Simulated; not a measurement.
**Two runs on RuAs**

System: RuAs (16 atoms in the cell).
Method of the first run: DFT r2SCAN, scalar-relativistic, plane waves, PAW, spin-polarised.

The structure derives from a Materials Project entry. Text and figures count atoms from 1; the logs count them from 0 in places.

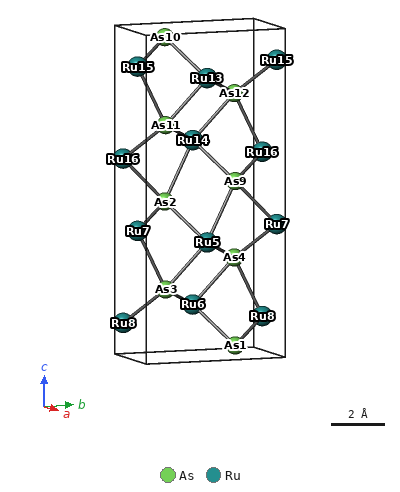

The structure (ball-and-stick view of the cell of the calculation, seen slightly off an axis; atoms are numbered from 1 in the order of the input).

### Input file, the first run
```yaml
crystal:
  lattice:
    - [0.0, -3.3372161752, 0.0]
    - [5.7363241608, 0.0, 0.0]
    - [0.0, 0.0, 12.724862255]
  atoms:
    - { symbol: As, position: [-0.25, 0.6962462721, 0.0346912831] }
    - { symbol: As, position: [-0.75, 0.3037537279, 0.4653087169] }
    - { symbol: As, position: [-0.25, 0.1962462721, 0.2153087169] }
    - { symbol: As, position: [-0.75, 0.8037537279, 0.2846912831] }
    - { symbol: Ru, position: [-0.25, 0.4950432942, 0.3522282864], spin: 1.0 }
    - { symbol: Ru, position: [-0.75, 0.5049567058, 0.1477717136], spin: 1.0 }
    - { symbol: Ru, position: [-0.25, 0.9950432942, 0.3977717136], spin: -1.0 }
    - { symbol: Ru, position: [-0.75, 0.0049567058, 0.1022282864], spin: -1.0 }
    - { symbol: As, position: [-0.25, 0.6962462721, 0.5346912831] }
    - { symbol: As, position: [-0.75, 0.3037537279, 0.9653087169] }
    - { symbol: As, position: [-0.25, 0.1962462721, 0.7153087169] }
    - { symbol: As, position: [-0.75, 0.8037537279, 0.7846912831] }
    - { symbol: Ru, position: [-0.25, 0.4950432942, 0.8522282864], spin: -1.0 }
    - { symbol: Ru, position: [-0.75, 0.5049567058, 0.6477717136], spin: -1.0 }
    - { symbol: Ru, position: [-0.25, 0.9950432942, 0.8977717136], spin: 1.0 }
    - { symbol: Ru, position: [-0.75, 0.0049567058, 0.6022282864], spin: 1.0 }
basis:
  ecutwfc: 500
  ecutrho_ratio: 4
kpoints:
  mp_grid: { grid: [8, 6, 2] }
hamiltonian:
  xc: r2scan
scf:
  occupations: { method: gaussian, width: 0.05 }
  lower_state_search: "off"
output:
  forces: true
  stress: true
  eigenvalues: true
  populations: true
magnetization:
  spin_polarized: true
```

Command:
```bash
dft run input.yaml --threads 4 --pin off --max-ram 10240MiB --backend cpu --events-out ev --progress --plain --runs-dir out
```

Hardware: 4 threads of Arm Neoverse V1, 112 GiB of memory available, shared host.

### Output, shortened to warnings, some set-up lines, iterations and results (the first run)
```
Basis set: ecut = 500 eV, 6159 PW (Γ), exchange–correlation on 100×180×384 points (64 copies of the dense FFT grid, shifted against one another)
Symmetry: 4 space group operations
k-points: 40 of 96
Initial density: superposition of atomic densities (chi_scale 0.1, normalization cell)
[...]
SCF iter   1: F=-86040.874505 eV  HF=-86047.530093 eV  |F-HF|=6.66e0  |Δ(HF+E_count)|=         —  Δρ=4.22e-2 (↑4.22e-2 ↓4.22e-2)  dr2=1.15e1  dr2_τ=1.98e-1  dr2_m=1.10e0  …
SCF iter   2: F=-86045.646134 eV  HF=-86046.690083 eV  |F-HF|=1.04e0  |Δ(HF+E_count)|=   8.40e-1  Δρ=2.84e-2 (↑2.84e-2 ↓2.84e-2)  dr2=3.50e0  dr2_τ=4.97e-2  dr2_m=6.75e-1  …
SCF iter   3: F=-86046.984611 eV  HF=-86046.682535 eV  |F-HF|=3.02e-1  |Δ(HF+E_count)|=   7.55e-3  Δρ=1.71e-2 (↑1.71e-2 ↓1.71e-2)  dr2=5.75e-1  dr2_τ=3.47e-2  dr2_m=4.28e-1  …
SCF iter   4: F=-86047.078676 eV  HF=-86046.954713 eV  |F-HF|=1.24e-1  |Δ(HF+E_count)|=   2.72e-1  Δρ=1.11e-2 (↑1.11e-2 ↓1.11e-2)  dr2=5.24e-2  dr2_τ=5.46e-3  dr2_m=2.62e-1  …
SCF iter   5: F=-86047.107764 eV  HF=-86047.029242 eV  |F-HF|=7.85e-2  |Δ(HF+E_count)|=   7.45e-2  Δρ=8.72e-3 (↑8.72e-3 ↓8.72e-3)  dr2=1.21e-2  dr2_τ=3.26e-3  dr2_m=1.65e-1  …
[... 10 lines ...]
SCF iter  16: F=-86047.156597 eV  HF=-86047.156597 eV  |F-HF|=1.04e-7  |Δ(HF+E_count)|=   6.87e-8  Δρ=7.31e-6 (↑7.31e-6 ↓7.31e-6)  dr2=7.29e-8  dr2_τ=2.95e-9  dr2_m=6.52e-8  …
SCF iter  17: F=-86047.156597 eV  HF=-86047.156597 eV  |F-HF|=2.00e-8  |Δ(HF+E_count)|=   2.05e-7  Δρ=2.57e-6 (↑2.57e-6 ↓2.57e-6)  dr2=9.75e-9  dr2_τ=2.93e-10  dr2_m=1.18e-8  …
SCF iter  18: F=-86047.156597 eV  HF=-86047.156597 eV  |F-HF|=2.30e-9  |Δ(HF+E_count)|=   1.09e-8  Δρ=1.41e-6 (↑1.41e-6 ↓1.41e-6)  dr2=3.42e-9  dr2_τ=9.29e-11  dr2_m=2.90e-9  …
SCF iter  19: F=-86047.156597 eV  HF=-86047.156597 eV  |F-HF|=7.57e-10  |Δ(HF+E_count)|=   4.39e-9  Δρ=9.13e-7 (↑9.13e-7 ↓9.13e-7)  dr2=1.41e-9  dr2_τ=3.36e-11  dr2_m=1.19e-9 …
SCF 1 converged in 19 iterations: F = -86047.156597 eV  dr2 = 1.41e-9
this state was not tested for a lower state beside it, because the mixer in use, unlike msr1, does not test its closes by its own steps (another_mixer; see scf.mixing.algorithm and scf.lower_state_search)
SCF converged after 19 iterations
Magnetization: 0.0000 μB (124.0000 up, 124.0000 down)
Absolute magnetization: 3.1014 μB (∫|ρ↑−ρ↓|, with the PAW one-centre terms)
Spin contamination: 1.1351 ħ² per cell (⟨S²⟩ above its minimum at these occupations)
Per-site moments (μB) at R_I (Å): [(0.002025395152539537, 1.0081666365828654), (0.0020253951525395497, 1.0081666365828652), (0.0020702351264659715, 1.008166636582865), (0.0020702351264659286, 1.0081666365828654), (0.3429339836887888, 1.008166636582865), (0.34293398368878897, 1.0081666365828654), …
Free energy (F): -86047.156597 eV
Harris-Foulkes:  -86047.156597 eV  (|F-HF|=7.57e-10)
Internal energy: -86047.150376 eV  (E = F + TS)
E sigma→0 (E₀):  -86047.153486 eV
Entropy (-TS):   -0.006221 eV (-0.389 meV/atom)
Fermi energy:    18.307831 eV
--- Per-component energies (eV) ---
  E_band       = -2220.049343
  E_kinetic    = 4973.614830
  E_local      = -22197.874662  (includes V_loc(G=0)·N_el)
  E_nonlocal   = -2582.033730
  E_hartree    = 10164.003588
  E_xc         = -2073.941128
  E_vxc        = -2820.108602  (∫ρ·V_xc dr)
  E_paw        = -42639.438763  (= ΣΔE_a)
  E_vpaw       = -107.876959  (= ΣTr[D̂ρ^β])
  E_aug_tail   = 0.000665  (compensation charges beyond the density's cutoff)
  E_vtau       = 186.221093  (kinetic-family band-sum trace: ∫τ·v_τ [+ j·A + Jᵃ·Aᵃ] dr)
  E_ewald      = -31677.334268
  E_core_change = -14.146907  (= ΣΔE_core)
  E_smearing   = -0.006221  (= −TS)
  E_closure    = -0.000000  (closes the sum)
  Σ components = -86047.156597   (vs F -86047.156597, Δ=0.00e0)
--- Forces (eV/Å), atoms counted from 1 ---
  atom   1  As     0.02104107     0.00000000     0.01155172
  atom   2  As    -0.02104107    -0.00000000    -0.01155172
  atom   3  As     0.00592961     0.00000000    -0.03839844
  atom   4  As    -0.00592961    -0.00000000     0.03839844
  atom   5  Ru     0.04939947    -0.00000000     0.00251813
  atom   6  Ru    -0.04939947     0.00000000    -0.00251813
  atom   7  Ru     0.01098952    -0.00000000    -0.01724411
  atom   8  Ru    -0.01098952     0.00000000     0.01724411
[...]
```

The input of the second run differs as follows (lines with − go, lines with + come):
```diff
-    - { symbol: Ru, position: [-0.25, 0.9950432942, 0.3977717136], spin: -1.0 }
-    - { symbol: Ru, position: [-0.75, 0.0049567058, 0.1022282864], spin: -1.0 }
+    - { symbol: Ru, position: [-0.25, 0.9950432942, 0.3977717136], spin: 1.0 }
+    - { symbol: Ru, position: [-0.75, 0.0049567058, 0.1022282864], spin: 1.0 }
-    - { symbol: Ru, position: [-0.25, 0.4950432942, 0.8522282864], spin: -1.0 }
-    - { symbol: Ru, position: [-0.75, 0.5049567058, 0.6477717136], spin: -1.0 }
+    - { symbol: Ru, position: [-0.25, 0.4950432942, 0.8522282864], spin: 1.0 }
+    - { symbol: Ru, position: [-0.75, 0.5049567058, 0.6477717136], spin: 1.0 }
```

Predict how the results change.

With the same functional and potentials, the second run lies 4.0 meV per atom higher. The net moment of the cell goes from 0.00 to 1.99 μB. The pressure goes from −0.08 to −0.28 GPa. The SCF takes 20 iterations against 19. On the same kind of shared host the second run took about 1.7 times as long.

### Output, shortened to warnings, some set-up lines, iterations and results (the second run)
```
Basis set: ecut = 500 eV, 6159 PW (Γ), exchange–correlation on 100×180×384 points (64 copies of the dense FFT grid, shifted against one another)
Symmetry: 16 space group operations
k-points: 40 of 96
Initial density: superposition of atomic densities (chi_scale 0.1, normalization cell)
[...]
SCF iter   1: F=-86040.707694 eV  HF=-86047.281228 eV  |F-HF|=6.57e0  |Δ(HF+E_count)|=         —  Δρ=5.68e-2 (↑5.68e-2 ↓2.67e-2)  dr2=1.16e1  dr2_τ=2.29e-1  dr2_m=1.54e0  …
SCF iter   2: F=-86045.617401 eV  HF=-86046.501398 eV  |F-HF|=8.84e-1  |Δ(HF+E_count)|=   7.80e-1  Δρ=3.71e-2 (↑3.71e-2 ↓2.14e-2)  dr2=3.47e0  dr2_τ=5.29e-2  dr2_m=9.34e-1  …
SCF iter   3: F=-86046.934479 eV  HF=-86046.560901 eV  |F-HF|=3.74e-1  |Δ(HF+E_count)|=   5.95e-2  Δρ=1.93e-2 (↑1.87e-2 ↓1.93e-2)  dr2=5.90e-1  dr2_τ=3.51e-2  dr2_m=5.73e-1  …
SCF iter   4: F=-86047.024006 eV  HF=-86046.870805 eV  |F-HF|=1.53e-1  |Δ(HF+E_count)|=   3.10e-1  Δρ=1.27e-2 (↑1.23e-2 ↓1.27e-2)  dr2=4.82e-2  dr2_τ=6.07e-3  dr2_m=3.39e-1  …
SCF iter   5: F=-86047.053163 eV  HF=-86046.959175 eV  |F-HF|=9.40e-2  |Δ(HF+E_count)|=   8.84e-2  Δρ=9.74e-3 (↑9.74e-3 ↓9.57e-3)  dr2=1.19e-2  dr2_τ=3.53e-3  dr2_m=2.03e-1  …
[... 11 lines ...]
SCF iter  17: F=-86047.092929 eV  HF=-86047.092926 eV  |F-HF|=2.33e-6  |Δ(HF+E_count)|=   4.98e-6  Δρ=5.42e-6 (↑5.42e-6 ↓5.41e-6)  dr2=9.05e-8  dr2_τ=2.99e-9  dr2_m=1.88e-8  …
SCF iter  18: F=-86047.092929 eV  HF=-86047.092929 eV  |F-HF|=2.08e-7  |Δ(HF+E_count)|=   2.56e-6  Δρ=3.58e-6 (↑3.27e-6 ↓3.58e-6)  dr2=2.93e-8  dr2_τ=1.15e-9  dr2_m=7.06e-9  …
SCF iter  19: F=-86047.092929 eV  HF=-86047.092929 eV  |F-HF|=2.38e-8  |Δ(HF+E_count)|=   2.41e-7  Δρ=1.98e-6 (↑1.76e-6 ↓1.98e-6)  dr2=1.11e-8  dr2_τ=2.89e-10  dr2_m=1.32e-9  …
SCF iter  20: F=-86047.092929 eV  HF=-86047.092929 eV  |F-HF|=1.10e-8  |Δ(HF+E_count)|=   2.10e-8  Δρ=8.46e-7 (↑8.46e-7 ↓7.42e-7)  dr2=1.73e-9  dr2_τ=7.62e-11  dr2_m=6.25e-10 …
SCF 1 converged in 20 iterations: F = -86047.092929 eV  dr2 = 1.73e-9
this state was not tested for a lower state beside it, because the mixer in use, unlike msr1, does not test its closes by its own steps (another_mixer; see scf.mixing.algorithm and scf.lower_state_search)
SCF converged after 20 iterations
Magnetization: 1.9925 μB (124.9962 up, 123.0038 down)
Absolute magnetization: 2.2569 μB (∫|ρ↑−ρ↓|, with the PAW one-centre terms)
Spin contamination: 0.0460 ħ² per cell (⟨S²⟩ above its minimum at these occupations)
Per-site moments (μB) at R_I (Å): [(-0.0027460726605540472, 1.0081666365828654), (-0.002746072660553832, 1.0081666365828652), (-0.0027460726605536136, 1.008166636582865), (-0.0027460726605540754, 1.0081666365828654), (0.23188844491228322, 1.008166636582865), (0.23188844491228341, …
Free energy (F): -86047.092929 eV
Harris-Foulkes:  -86047.092929 eV  (|F-HF|=1.10e-8)
Internal energy: -86047.086490 eV  (E = F + TS)
E sigma→0 (E₀):  -86047.089709 eV
Entropy (-TS):   -0.006439 eV (-0.402 meV/atom)
Fermi energy:    18.325623 eV
--- Per-component energies (eV) ---
  E_band       = -2219.929981
  E_kinetic    = 4973.562768
  E_local      = -22197.942427  (includes V_loc(G=0)·N_el)
  E_nonlocal   = -2582.119144
  E_hartree    = 10164.035569
  E_xc         = -2073.780306
  E_vxc        = -2819.929810  (∫ρ·V_xc dr)
  E_paw        = -42639.362440  (= ΣΔE_a)
  E_vpaw       = -107.806840  (= ΣTr[D̂ρ^β])
  E_aug_tail   = 0.000665  (compensation charges beyond the density's cutoff)
  E_vtau       = 186.232944  (kinetic-family band-sum trace: ∫τ·v_τ [+ j·A + Jᵃ·Aᵃ] dr)
  E_ewald      = -31677.334268
  E_core_change = -14.146907  (= ΣΔE_core)
  E_smearing   = -0.006439  (= −TS)
  E_closure    = 0.000000  (closes the sum)
  Σ components = -86047.092929   (vs F -86047.092929, Δ=0.00e0)
--- Forces (eV/Å), atoms counted from 1 ---
  atom   1  As     0.00448460     0.00000000     0.01560298
  atom   2  As    -0.00448460    -0.00000000    -0.01560298
  atom   3  As     0.00448460     0.00000000    -0.01560298
  atom   4  As    -0.00448460    -0.00000000     0.01560298
  atom   5  Ru     0.01029635     0.00000000     0.03770901
  atom   6  Ru    -0.01029635    -0.00000000    -0.03770901
  atom   7  Ru     0.01029635     0.00000000    -0.03770901
  atom   8  Ru    -0.01029635    -0.00000000     0.03770901
[...]
```

### The two runs side by side

| quantity | the first run | the second run |
| --- | --- | --- |
| outcome | converged | converged |
| free energy per atom (eV) | −5377.9473 | −5377.9433 |
| energy per atom, smearing taken to zero (eV) | −5377.9471 | −5377.9431 |
| gap on the mesh (eV) | 0.00 | 0.00 |
| net moment of the cell (μB) | 0.00 | 1.99 |
| absolute moment of the cell (μB) | 3.10 | 2.26 |
| pressure (GPa) | −0.08 | −0.28 |
| largest force (eV/Å) | 0.049 | 0.039 |
| SCF iterations | 19 | 20 |
| irreducible k-points | 40 | 40 |
| plane waves at Γ | 6159 | 6159 |
| wall time (shared host) | 2.8 min | 4.7 min |

For both runs: Warnings: the state was not tested for a lower one.
